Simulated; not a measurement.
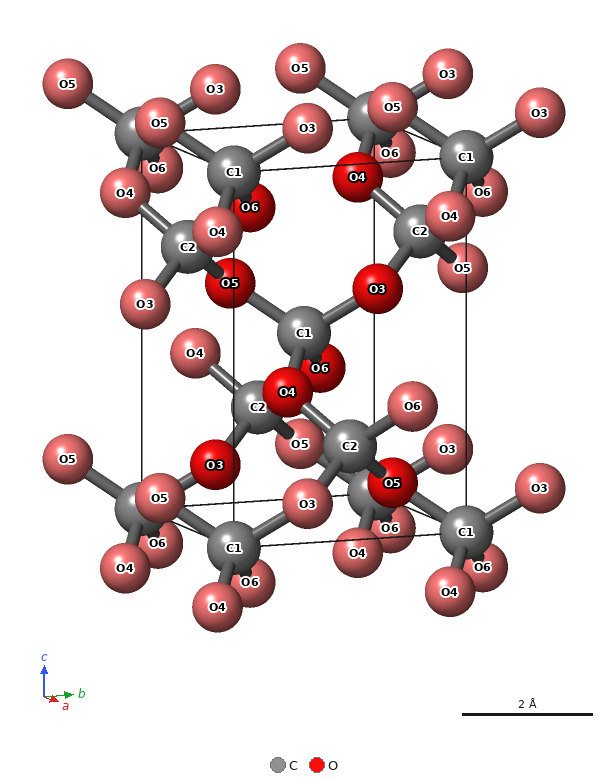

Figure 1. The starting structure (ball-and-stick view of the cell 2 times as large as that of the calculation, set on its symmetry axes, seen slightly off an axis; neighbours outside the cell are drawn fainter; atoms are numbered from 1 in the order of the input). Near neighbours in the crystal (not all of them lie inside the picture): C has 4 O at 1.38 Å; O has 2 C at 1.38 Å.

**Geometry relaxation of CO2 (part 1 of 2)**

The run: geometry relaxation of CO2 (I-42d, 6 atoms in the cell). Method and program: DFT, PBE, plane waves, PAW, no spin polarisation.

The structure derives from an entry of the Crystallography Open Database. Figures and captions count atoms from 1; the log counts them from 0 in places.

**Input file**
```yaml
crystal:
  lattice:
    - [-1.9362365099, 1.9362365099, 2.9476835892]
    - [1.9362365099, -1.9362365099, 2.9476835892]
    - [1.9362365099, 1.9362365099, -2.9476835892]
  atoms:
    - { symbol: C, position: [0.0, 0.0, 0.0] }
    - { symbol: C, position: [0.75, 0.25, 0.5] }
    - { symbol: O, position: [0.375, 0.2943585412, 0.4193585412] }
    - { symbol: O, position: [0.7056414588, 0.125, 0.0806414588] }
    - { symbol: O, position: [0.875, 0.9556414588, 0.5806414588] }
    - { symbol: O, position: [0.0443585412, 0.625, 0.9193585412] }
basis:
  ecutwfc: 420
kpoints:
  mp_grid: { grid: [4, 4, 4] }
hamiltonian:
  xc: pbe
scf:
  occupations: { method: fixed }
output:
  forces: true
  stress: true
  eigenvalues: true
relax:
  adjacent_minimum: "off"
  f_tol: 0.01
  max_steps: 30
  cell: { stress_tol: 0.1, fix: [volume] }
```

Launched with:
```bash
dft run input.yaml --threads 1 --pin off --max-ram 2560MiB --backend cpu --events-out ev --progress --plain --runs-dir out
```

**Log**
```
Engine: dft, aarch64-unknown-linux-gnu
Pseudopotentials: kind: paw
Pseudopotential: C, paw, valence charge 4, recommended cutoff 420 eV (normal), C.paw
Pseudopotential: O, paw, valence charge 6, recommended cutoff 420 eV (normal), O.paw
Functional definition: PBE
  parameter kappa = 0.804
  parameter beta = 0.06672455060314922
  exchange = pbe_x(kappa = kappa, mu = beta*pi^2/3)
  correlation = pbe_c(beta = beta)
Crystal: 6 atoms, lattice volume = 44.204 Å³
Basis set: ecut = 420 eV, 901 PW (Γ), exchange–correlation on 54×54×54 points (8 copies of the dense FFT grid, shifted against one another)
Bands: 22, of which v1, the nominal top of the filled ones, is band 16 counted from 1 (15 counted from 0)
Symmetry: 8 space group operations
Space group: I-42d (ITA 122), of the structure as read, at distance tolerance 3.5e-5 Å
k-points: 13 of 64 (time reversal used)
Non-local potential: C, projectors of the file, l = 0: 2, l = 1: 2, l = 2: 1
Non-local potential: O, projectors of the file, l = 0: 2, l = 1: 2, l = 2: 1
PAW form: soft (Blöchl's): semilocal exchange-correlation on the pseudo side does not see the compensation charge
PAW one-centre angular grid: C, 110 points (default); XC on 64 Gauss nodes
PAW one-centre angular grid: O, 110 points (default); XC on 64 Gauss nodes
Initial density: superposition of atomic densities (neutral atoms: chi_scale 0, normalization atom), corrected by the library's trained network
Initial wavefunctions: pseudopotential atomic-orbital guess
Functional: x = pbe(κ = 0.804, μ = 0.2195149727645171), c = pbe(β = 0.06672455060314922)
SCF iter   1: F=—  HF=-2766.804350 eV  |F-HF|=—  |Δ(HF+E_count)|=         —  Δρ=5.86e-3  dr2=8.73e-3  ethr=1.77e-3  ⟨swp⟩=5.2  Hψ=1138  notcnv=0  defer=47
preconditioner: auto → none  [insulator: Δε(μ)=7.915 eV  Ē_g=19.633 eV  n_scr=14 (ndim 8)  ℏωp=31.6 eV  f_vac=0.021  ε∞_Penn≈3.6]
SCF iter   2: F=—  HF=-2766.804956 eV  |F-HF|=—  |Δ(HF+E_count)|=   6.06e-4  Δρ=2.79e-3  dr2=1.17e-3  ethr=2.73e-5  ⟨swp⟩=2.2  Hψ=575  notcnv=0  defer=50
SCF iter   3: F=—  HF=-2766.805219 eV  |F-HF|=—  |Δ(HF+E_count)|=   2.63e-4  Δρ=1.31e-3  dr2=1.51e-4  ethr=3.64e-6  ⟨swp⟩=2.0  Hψ=446  notcnv=0  defer=50
SCF iter   4: F=—  HF=-2766.805547 eV  |F-HF|=—  |Δ(HF+E_count)|=   3.28e-4  Δρ=2.66e-4  dr2=7.41e-6  ethr=4.73e-7  ⟨swp⟩=2.9  Hψ=505  notcnv=0  defer=33
SCF iter   5: F=—  HF=-2766.805566 eV  |F-HF|=—  |Δ(HF+E_count)|=   1.84e-5  Δρ=2.82e-5  dr2=1.12e-7  ethr=2.32e-8  ⟨swp⟩=2.4  Hψ=452  notcnv=0  defer=24
SCF iter   6: F=-2766.805566 eV  HF=-2766.805566 eV  |F-HF|=2.35e-9  |Δ(HF+E_count)|=   3.33e-7  Δρ=2.66e-6  dr2=1.12e-9  ethr=3.13e-10  ⟨swp⟩=10.2  Hψ=1412  notcnv=0
SCF 1 converged in 6 iterations: F = -2766.805566 eV  dr2 = 1.12e-9
  greatest PAW one-centre occupation: 0.867 electrons in one spin orbital (limit 2), on the O atom at site 5 (counted from 0), in its partial waves of l = 0
relax step   1: F+E_penalty+E_count = -2766.80556589 eV  Δ(F+E_penalty+E_count) = +0.000e0 eV  max|allowed force component| = 4.699e-1 eV/Å  Δτ_max = 0.0000 Å  P = +13.927 GPa  Ω = 44.204 Å³  fix = [volume]  reactions: volume +13.927 GPa  (6 SCF iters, dr2 threshold 1.00e-7 eV, accepted)
Initial density: handed on by an earlier stage of this run
Initial wavefunctions: those handed on with the density
iter 1 solved again at ethr=9.58e-6 eV; its pass at ethr=3.10e-3 eV (dr2=3.07e-3 eV) is discarded
SCF iter   1: F=—  HF=-2766.819729 eV  |F-HF|=—  |Δ(HF+E_count)|=         —  Δρ=4.42e-3  dr2=3.15e-3  ethr=9.58e-6  ⟨swp⟩=2.2  Hψ=1264  notcnv=0  defer=48
preconditioner: auto → none  [insulator: Δε(μ)=7.816 eV  Ē_g=19.478 eV  n_scr=14 (ndim 8)  ℏωp=31.6 eV  f_vac=0.020  ε∞_Penn≈3.6]
SCF iter   2: F=—  HF=-2766.818765 eV  |F-HF|=—  |Δ(HF+E_count)|=   9.64e-4  Δρ=1.58e-3  dr2=3.35e-4  ethr=9.58e-6  ⟨swp⟩=2.0  Hψ=462  notcnv=0  defer=50
SCF iter   3: F=—  HF=-2766.818756 eV  |F-HF|=—  |Δ(HF+E_count)|=   9.03e-6  Δρ=7.45e-4  dr2=4.63e-5  ethr=1.05e-6  ⟨swp⟩=2.1  Hψ=452  notcnv=0  defer=49
SCF iter   4: F=—  HF=-2766.818762 eV  |F-HF|=—  |Δ(HF+E_count)|=   6.24e-6  Δρ=2.26e-4  dr2=3.81e-6  ethr=1.45e-7  ⟨swp⟩=2.0  Hψ=411  notcnv=0  defer=49
SCF iter   5: F=-2766.818764 eV  HF=-2766.818764 eV  |F-HF|=4.87e-9  |Δ(HF+E_count)|=   1.67e-6  Δρ=1.15e-5  dr2=1.20e-8  ethr=1.87e-9  ⟨swp⟩=10.3  Hψ=1802  notcnv=0
SCF 2 converged in 5 iterations: F = -2766.818764 eV  dr2 = 1.20e-8
relax step   2: F+E_penalty+E_count = -2766.81876391 eV  Δ(F+E_penalty+E_count) = -1.320e-2 eV  max|allowed force component| = 2.528e-1 eV/Å  Δτ_max = 0.0096 Å  P = +11.884 GPa  Ω = 44.204 Å³  fix = [volume]  reactions: volume +11.884 GPa  (5 SCF iters, dr2 threshold 6.00e-7 eV, accepted)
Basis set: ecut = 420 eV, 885 PW (Γ), exchange–correlation on 54×54×54 points (8 copies of the dense FFT grid, shifted against one another)
iter 1 solved again at ethr=1.19e-5 eV; its pass at ethr=3.10e-3 eV (dr2=3.81e-3 eV) is discarded
SCF iter   1: F=—  HF=-2766.825119 eV  |F-HF|=—  |Δ(HF+E_count)|=         —  Δρ=4.91e-3  dr2=3.90e-3  ethr=1.19e-5  ⟨swp⟩=2.6  Hψ=1278  notcnv=0  defer=47
preconditioner: auto → none  [insulator: Δε(μ)=7.766 eV  Ē_g=19.340 eV  n_scr=14 (ndim 8)  ℏωp=31.6 eV  f_vac=0.015  ε∞_Penn≈3.7]
SCF iter   2: F=—  HF=-2766.823931 eV  |F-HF|=—  |Δ(HF+E_count)|=   1.19e-3  Δρ=1.75e-3  dr2=4.26e-4  ethr=1.19e-5  ⟨swp⟩=2.0  Hψ=465  notcnv=0  defer=50
SCF iter   3: F=—  HF=-2766.823912 eV  |F-HF|=—  |Δ(HF+E_count)|=   1.84e-5  Δρ=8.37e-4  dr2=5.71e-5  ethr=1.33e-6  ⟨swp⟩=2.0  Hψ=446  notcnv=0  defer=50
SCF iter   4: F=—  HF=-2766.823921 eV  |F-HF|=—  |Δ(HF+E_count)|=   8.30e-6  Δρ=2.54e-4  dr2=4.78e-6  ethr=1.78e-7  ⟨swp⟩=2.1  Hψ=423  notcnv=0  defer=50
SCF iter   5: F=-2766.823923 eV  HF=-2766.823923 eV  |F-HF|=4.85e-9  |Δ(HF+E_count)|=   2.08e-6  Δρ=1.13e-5  dr2=1.19e-8  ethr=1.87e-9  ⟨swp⟩=10.4  Hψ=1814  notcnv=0
SCF 3 converged in 5 iterations: F = -2766.823923 eV  dr2 = 1.19e-8
relax step   3: F+E_penalty+E_count = -2766.82392267 eV  Δ(F+E_penalty+E_count) = -5.159e-3 eV  max|allowed force component| = 5.841e-3 eV/Å  Δτ_max = 0.0106 Å  P = +9.650 GPa  Ω = 44.204 Å³  fix = [volume]  reactions: volume +9.650 GPa  (5 SCF iters, dr2 threshold 6.00e-7 eV, accepted)
Initial wavefunctions: pseudopotential atomic-orbital guess (no wavefunctions were taken with the density)
iter 1 solved again at ethr=2.74e-8 eV; its pass at ethr=3.10e-3 eV (dr2=8.76e-6 eV) is discarded
SCF iter   1: F=—  HF=-2766.824345 eV  |F-HF|=—  |Δ(HF+E_count)|=         —  Δρ=1.32e-4  dr2=3.92e-7  ethr=2.74e-8  ⟨swp⟩=3.4  Hψ=1967  notcnv=0  defer=49
preconditioner: auto → none  [insulator: Δε(μ)=7.781 eV  Ē_g=19.347 eV  n_scr=14 (ndim 8)  ℏωp=31.6 eV  f_vac=0.015  ε∞_Penn≈3.7]
SCF iter   2: F=—  HF=-2766.824407 eV  |F-HF|=—  |Δ(HF+E_count)|=   6.15e-5  Δρ=6.55e-5  dr2=9.34e-8  ethr=1.23e-9  ⟨swp⟩=2.0  Hψ=455  notcnv=0  defer=26
SCF iter   3: F=—  HF=-2766.824422 eV  |F-HF|=—  |Δ(HF+E_count)|=   1.50e-5  Δρ=4.04e-6  dr2=3.78e-9  ethr=2.92e-10  ⟨swp⟩=2.0  Hψ=470  notcnv=0  defer=26
SCF iter   4: F=—  HF=-2766.824422 eV  |F-HF|=—  |Δ(HF+E_count)|=   6.22e-9  Δρ=1.18e-6  dr2=2.49e-10  ethr=1.18e-11  ⟨swp⟩=2.0  Hψ=453  notcnv=0  defer=26
SCF iter   5: F=-2766.824422 eV  HF=-2766.824422 eV  |F-HF|=4.50e-11  |Δ(HF+E_count)|=  5.57e-10  Δρ=2.74e-7  dr2=6.93e-12  ethr=1.00e-12  ⟨swp⟩=9.8  Hψ=1317  notcnv=0
SCF 4 converged in 5 iterations: F = -2766.824422 eV  dr2 = 6.93e-12
  greatest PAW one-centre occupation: 0.867 electrons in one spin orbital (limit 2), on the O atom at site 4 (counted from 0), in its partial waves of l = 0
relax step   4: F+E_penalty+E_count = -2766.82442163 eV  Δ(F+E_penalty+E_count) = -4.990e-4 eV  max|allowed force component| = 5.818e-3 eV/Å  Δτ_max = 0.0000 Å  P = +9.655 GPa  Ω = 44.204 Å³  fix = [volume]  reactions: volume +9.655 GPa  stress off target by 1.23e-1 GPa on what of the cell is left free  SCF on the basis re-selected at this cell (its energy is not comparable with the rows above)  (5 SCF iters)
basis re-selected at this cell: Δ(F+E_penalty+E_count) = -4.990e-4 eV, ΔP = +0.005 GPa vs the last step (what re-selecting the basis moved, of the pressure what is left beyond the Pulay correction that the steps carried, after the strain that the cell walked since its last selection, with what the two solves' SCF thresholds leave and, on support functions, any second-order correction that the steps lacked; it is no measure of the basis error at this ecutwfc). This SCF's stress stands 1.23e-1 GPa from its target on what of the cell is left free (relax.cell.stress_tol is 1.00e-1 GPa) and its largest allowed force component is 5.82e-3 eV/Å (relax.f_tol is 1.00e-2 eV/Å): not within both, so this SCF does not close the relaxation
iter 1 solved again at ethr=2.35e-8 eV; its pass at ethr=3.10e-3 eV (dr2=7.52e-6 eV) is discarded
SCF iter   1: F=—  HF=-2766.824407 eV  |F-HF|=—  |Δ(HF+E_count)|=         —  Δρ=2.44e-4  dr2=8.31e-6  ethr=2.35e-8  ⟨swp⟩=3.2  Hψ=1404  notcnv=0  defer=28
preconditioner: auto → none  [insulator: Δε(μ)=7.780 eV  Ē_g=19.335 eV  n_scr=14 (ndim 8)  ℏωp=31.6 eV  f_vac=0.015  ε∞_Penn≈3.7]
SCF iter   2: F=—  HF=-2766.824424 eV  |F-HF|=—  |Δ(HF+E_count)|=   1.70e-5  Δρ=9.77e-5  dr2=1.08e-6  ethr=2.35e-8  ⟨swp⟩=2.0  Hψ=409  notcnv=0  defer=28
SCF iter   3: F=—  HF=-2766.824424 eV  |F-HF|=—  |Δ(HF+E_count)|=   5.48e-8  Δρ=3.96e-5  dr2=2.18e-7  ethr=3.39e-9  ⟨swp⟩=2.5  Hψ=479  notcnv=0  defer=28
SCF iter   4: F=-2766.824424 eV  HF=-2766.824424 eV  |F-HF|=3.25e-9  |Δ(HF+E_count)|=   1.09e-8  Δρ=1.09e-5  dr2=1.10e-8  ethr=1.18e-10  ⟨swp⟩=6.7  Hψ=1767  notcnv=0
SCF 5 converged in 4 iterations: F = -2766.824424 eV  dr2 = 1.10e-8
relax step   5: F+E_penalty+E_count = -2766.82442421 eV  Δ(F+E_penalty+E_count) = -2.582e-6 eV  max|allowed force component| = 2.071e-3 eV/Å  Δτ_max = 0.0005 Å  P = +9.561 GPa  Ω = 44.204 Å³  energy of the carried Pulay correction = -2.269e-5 eV  fix = [volume]  reactions: volume +9.561 GPa  (4 SCF iters, dr2 threshold 3.78e-8 eV, accepted)
iter 1 solved again at ethr=2.62e-8 eV; its pass at ethr=3.10e-3 eV (dr2=8.40e-6 eV) is discarded
SCF iter   1: F=—  HF=-2766.824301 eV  |F-HF|=—  |Δ(HF+E_count)|=         —  Δρ=1.27e-5  dr2=1.22e-8  ethr=2.62e-8  ⟨swp⟩=3.4  Hψ=1967  notcnv=0  defer=49
preconditioner: auto → none  [insulator: Δε(μ)=7.780 eV  Ē_g=19.341 eV  n_scr=14 (ndim 8)  ℏωp=31.6 eV  f_vac=0.015  ε∞_Penn≈3.7]
SCF iter   2: F=—  HF=-2766.824318 eV  |F-HF|=—  |Δ(HF+E_count)|=   1.64e-5  Δρ=6.30e-6  dr2=2.69e-9  ethr=3.81e-11  ⟨swp⟩=2.7  Hψ=509  notcnv=0  defer=26
SCF iter   3: F=-2766.824318 eV  HF=-2766.824318 eV  |F-HF|=1.15e-10  |Δ(HF+E_count)|=   4.91e-9  Δρ=9.08e-7  dr2=1.04e-10  ethr=1.00e-12  ⟨swp⟩=8.9  Hψ=1610  notcnv=0
SCF 6 converged in 3 iterations: F = -2766.824318 eV  dr2 = 1.04e-10
relax step   6: F+E_penalty+E_count = -2766.82431772 eV  Δ(F+E_penalty+E_count) = +1.065e-4 eV  max|allowed force component| = 1.987e-3 eV/Å  Δτ_max = 0.0000 Å  P = +9.560 GPa  Ω = 44.204 Å³  fix = [volume]  reactions: volume +9.560 GPa  stress off target by 7.09e-2 GPa on what of the cell is left free  SCF on the basis re-selected at this cell (its energy is not comparable with the rows above)  (3 SCF iters)
```

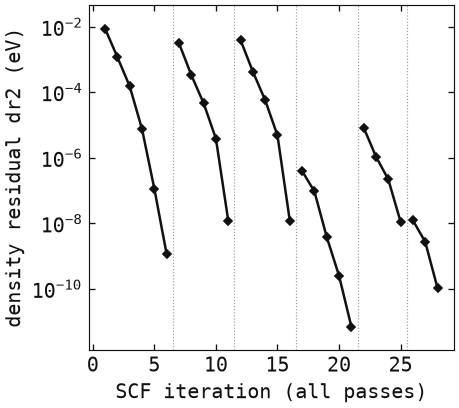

Figure 2. Convergence of the self-consistent field: density residual dr2 against the SCF iteration. The dotted lines part the SCF passes of the relaxation: geometry steps, rejected trials and re-solves on a re-selected basis. The 6 passes take 3 to 6 iterations each, 28 in all.

Time and hardware: the PBE fixed-volume relaxation behind this (6 atoms in its input) took 7.7 s on one thread of Arm Neoverse V2, with a peak memory of 0.28 GiB. The host was shared, and the program was a development build.
